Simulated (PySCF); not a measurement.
# H₂O: NMR shifts at several levels of theory

Aim: compute the NMR shifts of H₂O (`O`) at several levels, and see how far they spread and what each costs.

Programs: PySCF 2.14.0, with density-fitted response routines of our own. Each step states its level of theory. These are calculated values for one molecule in the gas phase, unless marked as measured. Atoms are numbered from 0 throughout.

**Experimental background.**

From G. L. Stoychev, PhD thesis, Univ. Bonn 2021 (Stoychev, Auer, Izsak, Neese, JCTC 2018, 14, 619), for the gas: 1H shielding of H1, H2 30.05 ppm; 17O shielding of O0 323.5 ppm.

The results are compared with them further down.

**1. The molecule as given**

3 atoms, charge 0, multiplicity 1; geometry from: MMFF94s. The atoms were then displaced at random by about 0.03 Å, so the start is not that level's minimum.

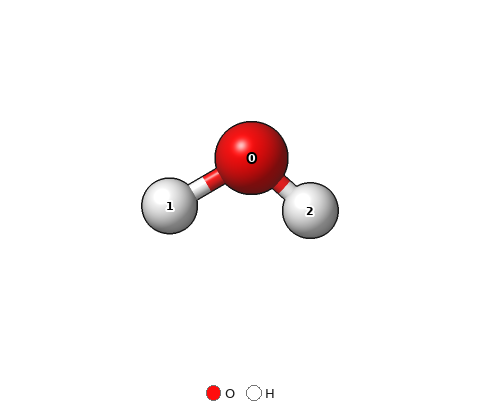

As it starts; oxygen red, hydrogen white, atoms numbered.

**2. Relaxing the molecule at PBE0-D3(BJ)/def2-SVP**

Job settings and geometry (Å):

```
{"job": {"xc": "PBE0", "basis": "def2-SVP", "d3": "d3bj", "grid": 1, "shake": 0.03, "kind": "geom"}, "charge": 0, "multiplicity": 1}
O      0.068520     0.321080     0.012540
H     -0.784020    -0.198450    -0.006470
H      0.699090    -0.219830    -0.025960
```

The run is started by

```console
$ OMP_NUM_THREADS=1 python probes_run.py task.json out
```

One launch serves the whole session: the jobs run in the order shown.

Log:

```text
step   0  E = -76.25199218  max force = 0.195950
step   1  E = -76.26224450  max force = 0.112338
step   2  E = -76.27347086  max force = 0.038075
step   3  E = -76.27589678  max force = 0.023120
step   4  E = -76.27659906  max force = 0.002434
step   5  E = -76.27661411  max force = 0.000237
step   6  E = -76.27661416  max force = 0.000022
optimisation converged
```

Wall time 0.98 s (1 thread of Arm Neoverse V2, shared host).

The steps of the relaxation:

| step | energy from step 0 (eV) | largest force component (eV/Å) |
| --- | --- | --- |
| 0 | 0.0000 | 10.0762 |
| 1 | -0.2790 | 5.7767 |
| 2 | -0.5845 | 1.9579 |
| 3 | -0.6505 | 1.1889 |
| 4 | -0.6696 | 0.1252 |
| 5 | -0.6700 | 0.0122 |
| 6 | -0.6700 | 0.0011 |

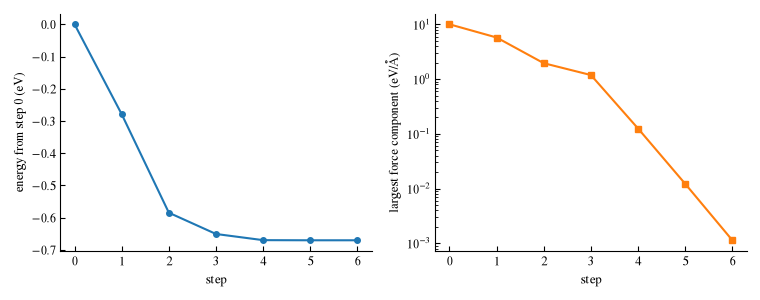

Energy and largest force along the relaxation.

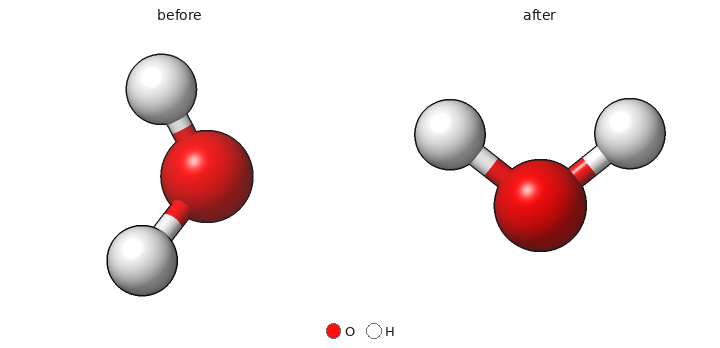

The geometry before (left) and after (right).

Distances of close pairs at the start and the end, largest changes first:

| bond | before (Å) | after (Å) | change (Å) |
| --- | --- | --- | --- |
| O0–H2 | 0.832 | 0.963 | +0.131 |
| O0–H1 | 0.999 | 0.963 | -0.036 |

The final coordinates are the input of the step that follows.

| at the end point | value |
| --- | --- |
| point group (found at 0.08 Å tolerance) | C2v |
| rotational constants (GHz, main isotopes) | 788.8, 440.8, 282.8 |
| dipole moment (D) | 2.03 |

**3. NMR shieldings: HF/pcSseg-2**

Job settings and geometry (Å):

```
{"job": {"kind": "nmr", "xc": "HF", "basis": "pcSseg-2", "pop": false}, "charge": 0, "multiplicity": 1}
O     -0.384857     0.062357     0.071901
H      0.280395     0.586773    -0.385402
H      0.088052    -0.746330     0.293616
```

Level: GIAO HF/pcSseg-2 NMR shielding, non-relativistic, gas phase.

Log:

```text
final grid: 21952 points
cycle   1  E = -76.0231265952  dE = -1.510e-01  |g| = 4.426e-01  |ddm| = 9.262e-01
cycle   2  E = -76.0493102386  dE = -2.618e-02  |g| = 2.574e-01  |ddm| = 2.912e-01
cycle   3  E = -76.0596246169  dE = -1.031e-02  |g| = 2.650e-02  |ddm| = 9.218e-02
cycle   4  E = -76.0597870456  dE = -1.624e-04  |g| = 6.189e-03  |ddm| = 1.773e-02
cycle   5  E = -76.0598030935  dE = -1.605e-05  |g| = 1.268e-03  |ddm| = 8.006e-03
cycle   6  E = -76.0598040602  dE = -9.667e-07  |g| = 2.352e-04  |ddm| = 2.109e-03
cycle   7  E = -76.0598040969  dE = -3.675e-08  |g| = 3.614e-05  |ddm| = 3.323e-04
cycle   8  E = -76.0598040977  dE = -7.292e-10  |g| = 3.508e-06  |ddm| = 6.866e-05
converged SCF energy = -76.0598040977

GIAO shielding tensors (ppm)
atom      isotropic    diamagn.    paramagn.     s11        s22        s33       span
  0 O      326.319     382.651     -56.332    306.138    311.502    361.316     55.178
  1 H       30.447      30.436       0.010     22.875     24.345     44.120     21.244
  2 H       30.445      30.413       0.032     22.874     24.344     44.118     21.243
```

It took 0.18 s on 1 thread of Arm Neoverse V2, shared host.

Shifts follow as δ = σ(reference) − σ, with reference shieldings (ppm) from runs at the same level and on the same kind of geometry: 1H TMS 31.68, 17O H2O 326.3. The references are single molecules in the gas phase, so shifts against H2O, NH3, PH3, H3PO4 or CFCl3 are not on the usual liquid scales and can be off by tens of ppm. This molecule is itself the reference for 17O, where its shift is zero by definition. Atoms listed in one row are averaged.

| atoms | environment | σ (ppm) | δ (ppm) | measured |
| --- | --- | --- | --- | --- |
| H1, H2 | hydrogen on an oxygen | 30.45 | 1.24 | 30.05 (σ) |
| O0 | oxygen bonded to 2 H | 326.3 | 0.0 | 323.5 (σ) |

Sources of the measured values: gas; G. L. Stoychev, PhD thesis, Univ. Bonn 2021 (Stoychev, Auer, Izsak, Neese, JCTC 2018, 14, 619). (σ) marks an absolute shielding.

**4. Shielding tensors: LDA/pcSseg-2**

Job settings and geometry (Å):

```
{"job": {"kind": "nmr", "xc": "LDA", "basis": "pcSseg-2", "pop": false}, "charge": 0, "multiplicity": 1}
O     -0.384857     0.062357     0.071901
H      0.280395     0.586773    -0.385402
H      0.088052    -0.746330     0.293616
```

Method: GIAO LDA/pcSseg-2 NMR shielding, non-relativistic, gas phase.

Log:

```text
coarse grid: 2328 points
cycle   1  E = -75.7974711719  dE =  5.885e-02  |g| = 8.064e-01  |ddm| = 9.392e-01
cycle   2  E = -75.3921103060  dE =  4.054e-01  |g| = 1.655e+00  |ddm| = 1.112e+00
cycle   3  E = -75.9107532346  dE = -5.186e-01  |g| = 5.856e-02  |ddm| = 8.351e-01
cycle   4  E = -75.9114860353  dE = -7.328e-04  |g| = 1.165e-02  |ddm| = 3.410e-02
cycle   5  E = -75.9115058549  dE = -1.982e-05  |g| = 2.307e-03  |ddm| = 5.459e-03
cycle   6  E = -75.9115068366  dE = -9.818e-07  |g| = 1.118e-04  |ddm| = 1.041e-03
final grid: 21952 points
cycle   7  E = -75.9054276921  dE = -3.106e-05  |g| = 5.939e-03  |ddm| = 8.957e-03
cycle   8  E = -75.9054117662  dE =  1.593e-05  |g| = 1.140e-02  |ddm| = 6.224e-03
cycle   9  E = -75.9054331743  dE = -2.141e-05  |g| = 4.313e-04  |ddm| = 4.443e-03
cycle  10  E = -75.9054332009  dE = -2.662e-08  |g| = 3.950e-05  |ddm| = 1.815e-04
cycle  11  E = -75.9054332012  dE = -2.764e-10  |g| = 5.557e-06  |ddm| = 1.860e-05
converged SCF energy = -75.9054332012

GIAO shielding tensors (ppm)
atom      isotropic    diamagn.    paramagn.     s11        s22        s33       span
  0 O      334.356     382.752     -48.395    311.197    328.461    363.411     52.214
  1 H       30.690      30.649       0.041     23.348     24.791     43.932     20.584
  2 H       30.689      30.622       0.067     23.347     24.791     43.930     20.582
```

Run time: 0.51 s. Hardware: 1 thread of Arm Neoverse V2, shared host.

Key values: δ O0 0.0, H1 0.08 ppm (means over like atoms).

**5. NMR shieldings: PBE/pcSseg-2**

Job settings and geometry (Å):

```
{"job": {"kind": "nmr", "xc": "PBE", "basis": "pcSseg-2", "pop": false}, "charge": 0, "multiplicity": 1}
O     -0.384857     0.062357     0.071901
H      0.280395     0.586773    -0.385402
H      0.088052    -0.746330     0.293616
```

Level: GIAO PBE/pcSseg-2 NMR shielding, non-relativistic, gas phase.

Log:

```text
coarse grid: 2328 points
cycle   1  E = -76.2779596499  dE =  5.778e-02  |g| = 7.864e-01  |ddm| = 9.381e-01
cycle   2  E = -75.8980850013  dE =  3.799e-01  |g| = 1.597e+00  |ddm| = 1.110e+00
cycle   3  E = -76.3869851225  dE = -4.889e-01  |g| = 5.428e-02  |ddm| = 8.277e-01
cycle   4  E = -76.3875899112  dE = -6.048e-04  |g| = 1.066e-02  |ddm| = 2.897e-02
cycle   5  E = -76.3876067279  dE = -1.682e-05  |g| = 1.692e-03  |ddm| = 4.866e-03
cycle   6  E = -76.3876072823  dE = -5.543e-07  |g| = 3.270e-05  |ddm| = 9.539e-04
final grid: 21952 points
cycle   7  E = -76.3819335204  dE = -4.233e-05  |g| = 2.080e-03  |ddm| = 9.720e-03
cycle   8  E = -76.3819332919  dE =  2.285e-07  |g| = 2.189e-03  |ddm| = 1.802e-03
cycle   9  E = -76.3819339141  dE = -6.222e-07  |g| = 9.489e-04  |ddm| = 1.226e-03
cycle  10  E = -76.3819340670  dE = -1.529e-07  |g| = 2.816e-05  |ddm| = 3.723e-04
cycle  11  E = -76.3819340671  dE = -1.124e-10  |g| = 8.119e-06  |ddm| = 1.778e-05
converged SCF energy = -76.3819340671

GIAO shielding tensors (ppm)
atom      isotropic    diamagn.    paramagn.     s11        s22        s33       span
  0 O      327.869     382.291     -54.423    303.542    322.854    357.210     53.668
  1 H       31.176      30.951       0.225     23.963     25.569     43.995     20.032
  2 H       31.175      30.924       0.250     23.962     25.568     43.993     20.031
```

Wall time 0.68 s (1 thread of Arm Neoverse V2, shared host); peak memory 0.27 GiB.

This run: δ O0 0.0, H1 0.00 ppm (means over like atoms).

**6. NMR shieldings: BLYP/pcSseg-2**

Job settings and geometry (Å):

```
{"job": {"kind": "nmr", "xc": "BLYP", "basis": "pcSseg-2", "pop": false}, "charge": 0, "multiplicity": 1}
O     -0.384857     0.062357     0.071901
H      0.280395     0.586773    -0.385402
H      0.088052    -0.746330     0.293616
```

Method: GIAO BLYP/pcSseg-2 NMR shielding, non-relativistic, gas phase.

Log:

```text
coarse grid: 2328 points
cycle   1  E = -76.3354014773  dE =  7.031e-02  |g| = 8.326e-01  |ddm| = 9.451e-01
cycle   2  E = -75.8700220405  dE =  4.654e-01  |g| = 1.739e+00  |ddm| = 1.218e+00
cycle   3  E = -76.4554490624  dE = -5.854e-01  |g| = 6.511e-02  |ddm| = 9.364e-01
cycle   4  E = -76.4563535634  dE = -9.045e-04  |g| = 1.187e-02  |ddm| = 3.818e-02
cycle   5  E = -76.4563750521  dE = -2.149e-05  |g| = 2.083e-03  |ddm| = 5.400e-03
cycle   6  E = -76.4563758970  dE = -8.449e-07  |g| = 4.173e-05  |ddm| = 1.132e-03
final grid: 21952 points
cycle   7  E = -76.4510484791  dE = -3.654e-05  |g| = 4.199e-03  |ddm| = 9.852e-03
cycle   8  E = -76.4510408748  dE =  7.604e-06  |g| = 7.883e-03  |ddm| = 4.421e-03
cycle   9  E = -76.4510512326  dE = -1.036e-05  |g| = 4.473e-04  |ddm| = 3.222e-03
cycle  10  E = -76.4510512618  dE = -2.925e-08  |g| = 2.915e-05  |ddm| = 2.008e-04
cycle  11  E = -76.4510512619  dE = -1.311e-10  |g| = 7.234e-06  |ddm| = 1.865e-05
converged SCF energy = -76.4510512619

GIAO shielding tensors (ppm)
atom      isotropic    diamagn.    paramagn.     s11        s22        s33       span
  0 O      325.156     381.326     -56.170    300.349    320.358    354.762     54.413
  1 H       31.254      31.069       0.185     24.114     25.758     43.890     19.776
  2 H       31.253      31.043       0.210     24.114     25.758     43.888     19.775
```

Wall time 0.67 s (1 thread of Arm Neoverse V2, shared host); peak memory 0.27 GiB.

Key values: δ O0 0.0, H1 0.12 ppm (means over like atoms).

**7. Shielding tensors: BP86/pcSseg-2**

Job settings and geometry (Å):

```
{"job": {"kind": "nmr", "xc": "BP86", "basis": "pcSseg-2", "pop": false}, "charge": 0, "multiplicity": 1}
O     -0.384857     0.062357     0.071901
H      0.280395     0.586773    -0.385402
H      0.088052    -0.746330     0.293616
```

With the program's defaults for keys left out, this is: GIAO BP86/pcSseg-2 NMR shielding, non-relativistic, gas phase.

Log:

```text
coarse grid: 2328 points
cycle   1  E = -76.3615182863  dE =  5.919e-02  |g| = 7.921e-01  |ddm| = 9.418e-01
cycle   2  E = -75.9989163412  dE =  3.626e-01  |g| = 1.578e+00  |ddm| = 1.080e+00
cycle   3  E = -76.4715448857  dE = -4.726e-01  |g| = 5.462e-02  |ddm| = 7.995e-01
cycle   4  E = -76.4722000146  dE = -6.551e-04  |g| = 1.070e-02  |ddm| = 3.235e-02
cycle   5  E = -76.4722159570  dE = -1.594e-05  |g| = 2.439e-03  |ddm| = 4.790e-03
cycle   6  E = -76.4722170162  dE = -1.059e-06  |g| = 1.229e-04  |ddm| = 1.038e-03
final grid: 21952 points
cycle   7  E = -76.4678884286  dE = -3.670e-05  |g| = 2.166e-03  |ddm| = 9.694e-03
cycle   8  E = -76.4678875876  dE =  8.410e-07  |g| = 3.025e-03  |ddm| = 1.798e-03
cycle   9  E = -76.4678890376  dE = -1.450e-06  |g| = 6.682e-04  |ddm| = 1.398e-03
cycle  10  E = -76.4678891168  dE = -7.919e-08  |g| = 2.486e-05  |ddm| = 2.691e-04
cycle  11  E = -76.4678891169  dE = -8.711e-11  |g| = 7.072e-06  |ddm| = 1.462e-05
converged SCF energy = -76.4678891169

GIAO shielding tensors (ppm)
atom      isotropic    diamagn.    paramagn.     s11        s22        s33       span
  0 O      326.063     382.145     -56.082    301.544    319.778    356.867     55.323
  1 H       31.224      30.957       0.266     24.043     25.676     43.951     19.908
  2 H       31.223      30.932       0.290     24.043     25.676     43.949     19.907
```

Wall time 0.67 s (1 thread of Arm Neoverse V2, shared host); peak memory 0.27 GiB.

Key values: δ O0 0.0, H1 0.01 ppm (means over like atoms).

**8. NMR shieldings: OPBE/pcSseg-2**

Job settings and geometry (Å):

```
{"job": {"kind": "nmr", "xc": "OPBE", "basis": "pcSseg-2", "pop": false}, "charge": 0, "multiplicity": 1}
O     -0.384857     0.062357     0.071901
H      0.280395     0.586773    -0.385402
H      0.088052    -0.746330     0.293616
```

With the program's defaults for keys left out, this is: GIAO OPBE/pcSseg-2 NMR shielding, non-relativistic, gas phase.

Log:

```text
coarse grid: 2328 points
cycle   1  E = -76.3304575640  dE =  4.188e-02  |g| = 7.399e-01  |ddm| = 9.327e-01
cycle   2  E = -76.0362161751  dE =  2.942e-01  |g| = 1.419e+00  |ddm| = 1.031e+00
cycle   3  E = -76.4306166579  dE = -3.944e-01  |g| = 4.011e-02  |ddm| = 7.409e-01
cycle   4  E = -76.4309116674  dE = -2.950e-04  |g| = 8.669e-03  |ddm| = 1.828e-02
cycle   5  E = -76.4309216100  dE = -9.943e-06  |g| = 1.555e-03  |ddm| = 3.825e-03
final grid: 21952 points
cycle   6  E = -76.4288672418  dE = -5.483e-05  |g| = 1.043e-02  |ddm| = 1.324e-02
cycle   7  E = -76.4288242871  dE =  4.295e-05  |g| = 1.880e-02  |ddm| = 1.191e-02
cycle   8  E = -76.4288854841  dE = -6.120e-05  |g| = 3.610e-04  |ddm| = 7.661e-03
cycle   9  E = -76.4288855024  dE = -1.826e-08  |g| = 4.120e-05  |ddm| = 1.417e-04
cycle  10  E = -76.4288855026  dE = -2.342e-10  |g| = 1.006e-05  |ddm| = 2.623e-05
converged SCF energy = -76.4288855026

GIAO shielding tensors (ppm)
atom      isotropic    diamagn.    paramagn.     s11        s22        s33       span
  0 O      329.198     384.198     -55.000    305.069    324.986    357.538     52.469
  1 H       31.222      30.869       0.353     23.951     25.592     44.122     20.171
  2 H       31.221      30.840       0.381     23.950     25.592     44.120     20.170
```

Wall time 0.65 s (1 thread of Arm Neoverse V2, shared host); peak memory 0.27 GiB.

This run: δ O0 0.0, H1 -0.02 ppm (means over like atoms).

**9. NMR shieldings: KT2/pcSseg-2**

Job settings and geometry (Å):

```
{"job": {"kind": "nmr", "xc": "KT2", "basis": "pcSseg-2", "pop": false}, "charge": 0, "multiplicity": 1}
O     -0.384857     0.062357     0.071901
H      0.280395     0.586773    -0.385402
H      0.088052    -0.746330     0.293616
```

Level: GIAO KT2/pcSseg-2 NMR shielding, non-relativistic, gas phase.

Log:

```text
coarse grid: 2328 points
cycle   1  E = -77.3799335604  dE =  6.502e-02  |g| = 8.162e-01  |ddm| = 9.457e-01
cycle   2  E = -77.0123706476  dE =  3.676e-01  |g| = 1.566e+00  |ddm| = 1.139e+00
cycle   3  E = -77.5002025737  dE = -4.878e-01  |g| = 4.960e-02  |ddm| = 8.457e-01
cycle   4  E = -77.5007896116  dE = -5.870e-04  |g| = 1.019e-02  |ddm| = 3.506e-02
cycle   5  E = -77.5008038638  dE = -1.425e-05  |g| = 2.358e-03  |ddm| = 4.128e-03
cycle   6  E = -77.5008048795  dE = -1.016e-06  |g| = 1.567e-04  |ddm| = 1.255e-03
final grid: 21952 points
cycle   7  E = -77.5037482810  dE = -1.037e-04  |g| = 1.758e-03  |ddm| = 1.534e-02
cycle   8  E = -77.5037485000  dE = -2.190e-07  |g| = 5.291e-04  |ddm| = 1.271e-03
cycle   9  E = -77.5037484701  dE =  2.991e-08  |g| = 6.753e-04  |ddm| = 4.949e-04
cycle  10  E = -77.5037485477  dE = -7.760e-08  |g| = 6.874e-05  |ddm| = 2.955e-04
cycle  11  E = -77.5037485486  dE = -9.464e-10  |g| = 9.873e-06  |ddm| = 4.255e-05
converged SCF energy = -77.5037485486

GIAO shielding tensors (ppm)
atom      isotropic    diamagn.    paramagn.     s11        s22        s33       span
  0 O      324.346     381.335     -56.989    300.934    319.415    352.687     51.753
  1 H       31.231      30.890       0.341     24.061     25.785     43.847     19.785
  2 H       31.230      30.870       0.360     24.061     25.785     43.845     19.784
```

Wall time 0.68 s (1 thread of Arm Neoverse V2, shared host); peak memory 0.27 GiB.

This run: δ O0 0.0, H1 -0.05 ppm (means over like atoms).

**10. NMR shieldings: KT3/pcSseg-2**

Job settings and geometry (Å):

```
{"job": {"kind": "nmr", "xc": "KT3", "basis": "pcSseg-2", "pop": false}, "charge": 0, "multiplicity": 1}
O     -0.384857     0.062357     0.071901
H      0.280395     0.586773    -0.385402
H      0.088052    -0.746330     0.293616
```

Level: GIAO KT3/pcSseg-2 NMR shielding, non-relativistic, gas phase.

Log:

```text
coarse grid: 2328 points
cycle   1  E = -77.3117765758  dE =  6.202e-02  |g| = 8.129e-01  |ddm| = 9.420e-01
cycle   2  E = -76.9266818637  dE =  3.851e-01  |g| = 1.579e+00  |ddm| = 1.186e+00
cycle   3  E = -77.4322714766  dE = -5.056e-01  |g| = 4.714e-02  |ddm| = 8.854e-01
cycle   4  E = -77.4327491832  dE = -4.777e-04  |g| = 8.976e-03  |ddm| = 2.765e-02
cycle   5  E = -77.4327605255  dE = -1.134e-05  |g| = 1.816e-03  |ddm| = 3.918e-03
cycle   6  E = -77.4327611068  dE = -5.813e-07  |g| = 2.071e-04  |ddm| = 1.265e-03
final grid: 21952 points
cycle   7  E = -77.4350664581  dE = -1.066e-04  |g| = 5.446e-03  |ddm| = 1.594e-02
cycle   8  E = -77.4350552391  dE =  1.122e-05  |g| = 9.554e-03  |ddm| = 6.435e-03
cycle   9  E = -77.4350713317  dE = -1.609e-05  |g| = 3.392e-04  |ddm| = 4.104e-03
cycle  10  E = -77.4350713536  dE = -2.183e-08  |g| = 5.372e-05  |ddm| = 2.383e-04
cycle  11  E = -77.4350713542  dE = -6.204e-10  |g| = 9.924e-06  |ddm| = 4.110e-05
converged SCF energy = -77.4350713542

GIAO shielding tensors (ppm)
atom      isotropic    diamagn.    paramagn.     s11        s22        s33       span
  0 O      323.792     382.150     -58.358    299.853    320.151    351.374     51.521
  1 H       31.318      30.965       0.354     24.152     25.910     43.893     19.742
  2 H       31.317      30.941       0.376     24.151     25.909     43.891     19.740
```

It took 0.67 s on 1 thread of Arm Neoverse V2, shared host; peak memory 0.27 GiB.

This run: δ O0 0.0, H1 0.04 ppm (means over like atoms).

**11. Shielding tensors: B97-D/pcSseg-2**

Job settings and geometry (Å):

```
{"job": {"kind": "nmr", "xc": "B97-D", "basis": "pcSseg-2", "pop": false}, "charge": 0, "multiplicity": 1}
O     -0.384857     0.062357     0.071901
H      0.280395     0.586773    -0.385402
H      0.088052    -0.746330     0.293616
```

Method: GIAO B97-D/pcSseg-2 NMR shielding, non-relativistic, gas phase.

Log:

```text
coarse grid: 2328 points
cycle   1  E = -76.3108725546  dE =  6.094e-02  |g| = 8.053e-01  |ddm| = 9.461e-01
cycle   2  E = -75.9496963685  dE =  3.612e-01  |g| = 1.567e+00  |ddm| = 1.105e+00
cycle   3  E = -76.4262753036  dE = -4.766e-01  |g| = 5.099e-02  |ddm| = 8.170e-01
cycle   4  E = -76.4268303736  dE = -5.551e-04  |g| = 9.759e-03  |ddm| = 2.995e-02
cycle   5  E = -76.4268430702  dE = -1.270e-05  |g| = 2.118e-03  |ddm| = 5.048e-03
cycle   6  E = -76.4268438763  dE = -8.062e-07  |g| = 1.098e-04  |ddm| = 1.085e-03
final grid: 21952 points
cycle   7  E = -76.4260201977  dE = -3.671e-05  |g| = 4.625e-03  |ddm| = 1.025e-02
cycle   8  E = -76.4260116196  dE =  8.578e-06  |g| = 8.410e-03  |ddm| = 4.901e-03
cycle   9  E = -76.4260236053  dE = -1.199e-05  |g| = 2.630e-04  |ddm| = 3.379e-03
cycle  10  E = -76.4260236164  dE = -1.104e-08  |g| = 1.943e-05  |ddm| = 1.185e-04
cycle  11  E = -76.4260236164  dE = -7.108e-11  |g| = 5.284e-06  |ddm| = 1.500e-05
converged SCF energy = -76.4260236164

GIAO shielding tensors (ppm)
atom      isotropic    diamagn.    paramagn.     s11        s22        s33       span
  0 O      325.188     382.704     -57.517    300.607    319.093    355.862     55.255
  1 H       31.245      30.992       0.252     24.073     25.751     43.910     19.836
  2 H       31.244      30.965       0.279     24.073     25.751     43.908     19.835
```

It took 0.67 s on 1 thread of Arm Neoverse V2, shared host; peak memory 0.27 GiB.

This run: δ O0 0.0, H1 0.15 ppm (means over like atoms).

**12. Shielding tensors: B3LYP/pcSseg-2**

Job settings and geometry (Å):

```
{"job": {"kind": "nmr", "xc": "B3LYP", "basis": "pcSseg-2", "pop": false}, "charge": 0, "multiplicity": 1}
O     -0.384857     0.062357     0.071901
H      0.280395     0.586773    -0.385402
H      0.088052    -0.746330     0.293616
```

Method: GIAO B3LYP/pcSseg-2 NMR shielding, non-relativistic, gas phase.

Log:

```text
coarse grid: 2328 points
cycle   1  E = -76.3806673972  dE =  1.340e-02  |g| = 7.202e-01  |ddm| = 9.377e-01
cycle   2  E = -76.2191755306  dE =  1.615e-01  |g| = 1.183e+00  |ddm| = 8.262e-01
cycle   3  E = -76.4719379082  dE = -2.528e-01  |g| = 3.608e-02  |ddm| = 5.416e-01
cycle   4  E = -76.4721782606  dE = -2.404e-04  |g| = 6.979e-03  |ddm| = 1.636e-02
cycle   5  E = -76.4721847373  dE = -6.477e-06  |g| = 9.764e-04  |ddm| = 3.026e-03
final grid: 21952 points
cycle   6  E = -76.4677988099  dE = -2.552e-05  |g| = 1.709e-03  |ddm| = 7.546e-03
cycle   7  E = -76.4677985464  dE =  2.635e-07  |g| = 1.971e-03  |ddm| = 1.194e-03
cycle   8  E = -76.4677991541  dE = -6.078e-07  |g| = 3.917e-04  |ddm| = 8.716e-04
cycle   9  E = -76.4677991791  dE = -2.496e-08  |g| = 2.425e-05  |ddm| = 1.639e-04
cycle  10  E = -76.4677991791  dE = -8.541e-11  |g| = 3.440e-06  |ddm| = 1.112e-05
converged SCF energy = -76.4677991791

GIAO shielding tensors (ppm)
atom      isotropic    diamagn.    paramagn.     s11        s22        s33       span
  0 O      325.840     381.929     -56.089    302.205    317.911    357.403     55.198
  1 H       31.001      30.878       0.123     23.748     25.339     43.917     20.169
  2 H       31.000      30.853       0.147     23.747     25.339     43.915     20.168
```

Run time: 0.52 s. Hardware: 1 thread of Arm Neoverse V2, shared host; peak memory 0.27 GiB.

Key values: δ O0 0.0, H1 0.39 ppm (means over like atoms).

(Part 1 of 2 ends here.)
